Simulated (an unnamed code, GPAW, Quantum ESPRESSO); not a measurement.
**Bands by layer and vacuum level of monolayer Sc2CCl2**

How far below the vacuum do the levels of monolayer Sc2CCl2 lie, and where along the normal do they sit?

Calculated with the unnamed code, Quantum ESPRESSO 7.5 and GPAW 26.7.0; DFT, LDA, plane-wave PAW, default files, scalar-relativistic, in the first sound run; inputs show where later runs differ.

### Step 1. The starting structure

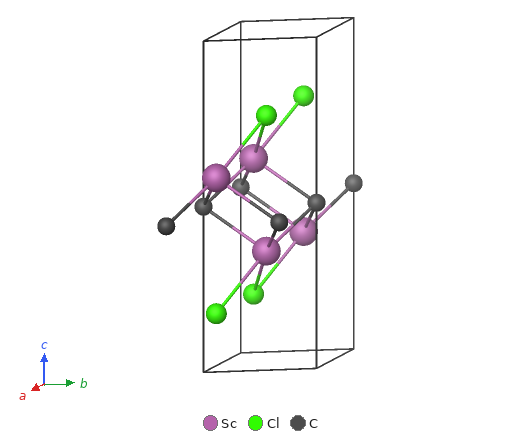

The cell as given, slightly off an axis (scandium purple, chlorine green, carbon dark grey). 2×1×1 cells are drawn. Some periodic images of atoms are drawn too.

### Step 2. The crystal that the slab is cut from

The crystal itself, as given and without relaxation, is the reference for what the surface changes.

input.yaml

```yaml
crystal:
  lattice:
    - [3.4439292923, 0.0, 0.0]
    - [-1.7219646462, 2.982530256, 0.0]
    - [0.0, 0.0, 10.07121589]
  atoms:
    - { symbol: Sc, position: [0.3333333333, 0.6666666667, 0.37785797] }
    - { symbol: Sc, position: [0.6666666667, 0.3333333333, 0.62214203] }
    - { symbol: Cl, position: [0.3333333333, 0.6666666667, 0.78750444] }
    - { symbol: Cl, position: [0.6666666667, 0.3333333333, 0.21249556] }
    - { symbol: C, position: [0.0, 0.0, 0.5] }
kpoints:
  mp_grid: { grid: [12, 12, 4] }
scf:
  occupations: { method: fermi_dirac, width: 0.02 }
  n_extra_bands: 12
hamiltonian:
  xc: lda
  pseudopotentials: { kind: paw }
output:
  forces: true
  stress: true
  efg: { contact_densities: true }
  dos:
    projected: true
    de: 0.05
    e_range: [-30, 12]
    nscf_kmesh: { grid: [12, 12, 4] }
```

Launch:

```console
$ dft run input.yaml --threads 8 --pin off --max-ram 14336MiB --backend cpu --events-out ev --progress --plain --runs-dir out
```

Numbers of over 12 decimals in the logs are rounded to 6 here.

The log of the run:

```text
scf.n_extra_bands = 12 over 20 filled bands (N_el = 40.0): the run solves 32 bands
Engine: dft, aarch64-unknown-linux-gnu
Pseudopotentials: kind: paw
Pseudopotential: Sc, paw, valence charge 11, recommended cutoff 420 eV (normal), Sc.paw
Pseudopotential: Cl, paw, valence charge 7, recommended cutoff 420 eV (normal), Cl.paw
Pseudopotential: C, paw, valence charge 4, recommended cutoff 420 eV (normal), C.paw
Functional definition: SPW92
  exchange = slater_x
  correlation = pw_c
Crystal: 5 atoms, lattice volume = 103.448 Å³
Basis set: ecut = 420 eV, 2025 PW (Γ)
Bands: 32, of which v1, the nominal top of the filled ones, is band 20 counted from 1 (19 counted from 0)
Symmetry: 12 space group operations
Space group: P-3m1 (ITA 164), of the structure as read, at distance tolerance 4.7e-5 Å
k-points: 69 of 576
Non-local potential: Sc, projectors of the file, l = 0: 3, l = 1: 2, l = 2: 3, l = 3: 1
Non-local potential: Cl, projectors of the file, l = 0: 2, l = 1: 2, l = 2: 2
Non-local potential: C, projectors of the file, l = 0: 2, l = 1: 2, l = 2: 1
PAW form: soft (Blöchl's): semilocal exchange-correlation on the pseudo side does not see the compensation charge
PAW frozen core: Sc, regenerated for the run's functional, and the local potential with it (the file was generated under x = pbe(κ = 0.804, μ = 0.219515), c = pbe(β = 0.066725))
PAW frozen core: Cl, regenerated for the run's functional, and the local potential with it (the file was generated under x = pbe(κ = 0.804, μ = 0.219515), c = pbe(β = 0.066725))
PAW frozen core: C, regenerated for the run's functional, and the local potential with it (the file was generated under x = pbe(κ = 0.804, μ = 0.219515), c = pbe(β = 0.066725))
PAW one-centre angular grid: Sc, 590 points (default); XC on 64 Gauss nodes
PAW one-centre angular grid: Cl, 110 points (default); XC on 64 Gauss nodes
PAW one-centre angular grid: C, 110 points (default); XC on 64 Gauss nodes
Initial density: superposition of atomic densities (neutral atoms: chi_scale 0, normalization atom), corrected by the library's trained network
Initial wavefunctions: pseudopotential atomic-orbital guess
Functional: x = slater, c = lda
SCF iter   1: F=—  HF=-6517.193201 eV  |F-HF|=—  |Δ(HF+E_count)|=         —  Δρ=6.86e-3  dr2=9.90e-2  ethr=1.77e-3  ⟨swp⟩=6.0  Hψ=9625  notcnv=0  defer=125
preconditioner: auto → Resta (q_TF=auto, 2.329 Å⁻¹)  ε∞=4.3  [insulator: Δε(μ)=0.724 eV  Ē_g=9.880 eV  σ=0.020 eV  W_gap=1.00  n_scr=24 (ndim 8)  ℏωp=17.9 eV  f_vac=0.169  D(μ)=0.00/eV (n_scr^D=0)  ε∞_Penn≈4.3]
SCF iter   2: F=—  HF=-6517.172937 eV  |F-HF|=—  |Δ(HF+E_count)|=   2.03e-2  Δρ=3.30e-3  dr2=9.54e-3  ethr=2.48e-4  ⟨swp⟩=1.9  Hψ=3044  notcnv=0  defer=303
SCF iter   3: F=—  HF=-6517.171262 eV  |F-HF|=—  |Δ(HF+E_count)|=   1.68e-3  Δρ=1.34e-3  dr2=1.85e-3  ethr=2.38e-5  ⟨swp⟩=2.0  Hψ=2994  notcnv=0  defer=319
SCF iter   4: F=—  HF=-6517.170974 eV  |F-HF|=—  |Δ(HF+E_count)|=   2.88e-4  Δρ=5.39e-4  dr2=2.89e-4  ethr=4.63e-6  ⟨swp⟩=2.0  Hψ=2579  notcnv=0  defer=319
SCF iter   5: F=—  HF=-6517.170930 eV  |F-HF|=—  |Δ(HF+E_count)|=   4.41e-5  Δρ=1.08e-4  dr2=1.43e-5  ethr=7.22e-7  ⟨swp⟩=2.0  Hψ=2579  notcnv=0  defer=319
SCF iter   6: F=—  HF=-6517.170928 eV  |F-HF|=—  |Δ(HF+E_count)|=   1.20e-6  Δρ=3.24e-5  dr2=1.64e-6  ethr=3.59e-8  ⟨swp⟩=2.0  Hψ=2058  notcnv=0  defer=319
SCF iter   7: F=—  HF=-6517.170928 eV  |F-HF|=—  |Δ(HF+E_count)|=   5.06e-8  Δρ=5.98e-6  dr2=1.18e-7  ethr=4.10e-9  ⟨swp⟩=2.5  Hψ=2685  notcnv=0  defer=319
SCF iter   8: F=-6517.170928 eV  HF=-6517.170928 eV  |F-HF|=5.81e-9  |Δ(HF+E_count)|=   2.61e-8  Δρ=2.32e-6  dr2=1.57e-8  ethr=2.50e-10  ⟨swp⟩=11.5  Hψ=9141  notcnv=0
SCF 1 converged in 8 iterations: F = -6517.170928 eV  dr2 = 1.57e-8
  greatest PAW one-centre occupation: 0.998 electrons in one spin orbital (limit 2), on the Sc atom at site 1 (counted from 0), in its partial waves of l = 0
NSCF: frozen V_eff on 69 k-points
SCF converged after 8 iterations
Free energy (F): -6517.170928 eV
Harris-Foulkes:  -6517.170928 eV  (|F-HF|=5.81e-9)
Internal energy: -6517.170928 eV  (E = F + TS)
E sigma→0 (E₀):  -6517.170928 eV
Fermi energy:    5.831721 eV
--- Per-component energies (eV) ---
  E_band       = -419.316042
  E_kinetic    = 932.526074
  E_local      = -4285.639971  (includes V_loc(G=0)·N_el)
  E_nonlocal   = 255.720441
  E_hartree    = 1737.372800
  E_xc         = -467.941890
  E_vxc        = -562.156824  (∫ρ·V_xc dr)
  E_paw        = -3159.649842  (= ΣΔE_a)
  E_vpaw       = -234.507255  (= ΣTr[D̂ρ^β])
  E_aug_tail   = 0.000224  (compensation charges beyond the density's cutoff)
  E_ewald      = -1530.612427
  E_core_change = 1.053662  (= ΣΔE_core)
  E_smearing   = -0.000000  (= −TS)
  E_closure    = -0.000000  (closes the sum)
  Σ components = -6517.170928   (vs F -6517.170928, Δ=0.00e0)
--- Forces (eV/Å), atoms counted from 1 ---
  atom   1  Sc     0.00000000    -0.00000000     0.05068925
  atom   2  Sc     0.00000000     0.00000000    -0.05068925
  atom   3  Cl    -0.00000000    -0.00000000    -0.44663608
  atom   4  Cl     0.00000000     0.00000000     0.44663608
  atom   5  C      0.00000000     0.00000000     0.00000000
  max |Σ_I F_I| component: 3.24e-17 eV/Å
--- Stress (GPa, compression-positive) ---
       -5.505112      -0.000000       0.000000
       -0.000000      -5.505112      -0.000000
        0.000000      -0.000000      -4.595436
  P = ⅓ Tr σ = -5.2019 GPa (-52.019 kbar)
--- PAW observables at the nuclei: V_zz in 10²¹ V/m², potentials from the cell's mean, atoms counted from 1 ---
  atom   1  Sc V_zz =    +0.241150   η = 0.0000   by run symmetry: allowed
            electrostatic potential = -2365.940863 V   contact ρ = 48233.064956 e/Å³
  atom   2  Sc V_zz =    +0.241150   η = 0.0000   by run symmetry: allowed
            electrostatic potential = -2365.940863 V   contact ρ = 48233.064956 e/Å³
  atom   3  Cl V_zz =    +1.205503   η = 0.0000   by run symmetry: allowed
            electrostatic potential = -1774.883113 V   contact ρ = 23905.778372 e/Å³
  atom   4  Cl V_zz =    +1.205503   η = 0.0000   by run symmetry: allowed
            electrostatic potential = -1774.883113 V   contact ρ = 23905.778372 e/Å³
  atom   5  C  V_zz =    +0.033152   η = 0.0000   by run symmetry: allowed
            electrostatic potential = -414.256033 V   contact ρ = 852.938883 e/Å³
--- Band table (eV; the first three rows and the last of 69) ---
  k-point 0: bands = [... 16 lower, 3.1975, 4.6311, 5.4388, 5.4388, 7.8154, 7.8154, 8.0817, 9.2445, ... 8 higher]
  k-point 1: bands = [... 16 lower, 3.1995, 4.5482, 5.4381, 5.4381, 7.8157, 7.8157, 8.1051, 9.2452, ... 8 higher]
  k-point 2: bands = [... 16 lower, 3.2016, 4.4635, 5.4372, 5.4372, 7.8159, 7.8159, 8.1265, 9.2460, ... 8 higher]
  k-point 68: bands = [... 16 lower, 2.0269, 3.9566, 3.9566, 4.8971, 8.3459, 8.6398, 8.6398, 9.6389, ... 8 higher]
```

Wall time 2.7 s (8 threads of Arm Neoverse V2, shared host); peak memory 0.62 GiB; 17 s of CPU time.

Numbers from this step:

```
free energy                                    : -6517.1709 eV
Fermi energy                                   : 5.832 eV
symmetry operations                            : 12
pressure                                       : -5.202 GPa
gap on the k-mesh                              : 0.7855 eV
zero of energy                                 : valence-band maximum
share of occupied states in no projected shell : 0.0043 of the occupied states in the window
```

Maxima picked by a test of local sharpness, so broad peaks and shoulders can be missing; peaks within 0.45 eV of a curve's cut are left out. Valence peaks, by row:

```csv
photon energy (eV),binding energy (eV),height (% of the maximum within 13 eV),main shell,its share (%)
21.2,7.757,9.602,C 2s,55.52
21.2,4.407,57.38,Cl 3p,91.77
21.2,3.607,100,Cl 3p,91.64
21.2,2.857,66.87,Cl 3p,93.02
21.2,1.557,29.42,C 2p,56.42
21.2,0.7071,60.26,C 2p,62.31
150,26.81,500.4,Sc 3p,99.44
150,14.86,79.66,Cl 3s,94.19
150,7.757,32.08,C 2s,73.93
150,4.407,57.37,Cl 3p,85.78
150,3.607,100,Cl 3p,85.64
150,2.857,66.53,Cl 3p,87.38
150,1.507,22.41,Sc 3d,47.15
150,0.7071,48.4,Sc 3d,63.46
1487,26.81,1191,Sc 3p,99.69
1487,14.86,347,Cl 3s,99.11
1487,7.807,30.19,C 2s,84.27
1487,4.407,56.56,Cl 3p,91.17
1487,3.607,100,Cl 3p,89.74
1487,2.857,63.45,Cl 3p,96.01
1487,1.607,10.74,Cl 3p,72.38
1487,0.7571,13.64,Cl 3p,57.91
9252,26.81,1078,Sc 3p,98.79
9252,14.86,1750,Cl 3s,99.21
9252,7.807,67.02,C 2s,69.96
9252,4.407,54.38,Cl 3p,59.36
9252,3.607,100,Cl 3p,56.18
9252,1.557,13.81,Sc 4s,51.99
9252,0.8071,15.26,Sc 4s,37.53
```

Recipe: projected DOS times atomic cross section and asymmetry factor (linear light, 0° from the polarisation), occupied states only, Fermi edge at 20 K, a Lorentzian width of 0.2 eV growing by 0 eV per eV of binding energy, and a resolution of 0.35 eV. Curves are cut 10 eV under the photon energy, above any shell that the free atom's threshold puts out of reach, or at the lower edge of the window: 11.2 eV at 21.2 eV, 28.5 eV at 150 eV, 28.5 eV at 1486.7 eV and 28.5 eV at 9251.7 eV. Matrix elements of the solid and inelastic losses aren't modelled, nor non-dipole terms, which matter above 3 keV.

Share of each shell in the spectrum's area (%), by photon energy:

```csv
shell,21.2 eV,150 eV,1486.7 eV,9251.7 eV
Sc 4s,0.1,0.3,0.8,2.9
Sc 3p,0.0,50.2,61.6,30.6
Sc 3d,11.1,9.5,0.5,0.0
Cl 3s,0.0,9.1,21.4,59.7
Cl 3p,68.2,25.2,13.6,4.7
C 2s,2.0,3.6,2.0,2.0
C 2p,18.6,2.0,0.1,0.0
```

(Part 1 of 7 ends here.)

[Logs are printed without paths, hosts, clocks, repeated set-up lines and the standing remarks that a program may print on its own settings, such as how far it seeks lower states.]

[Hosts, paths, dates, database ids (printed as entryN), source tags and the programs' standing remarks are cut or masked in the printed files.]

[Maps of the electrostatic potential energy from the unnamed code leave out the sawtooth potential of an applied field or a dipole correction, so their vacuum need not be flat; work functions include it.]
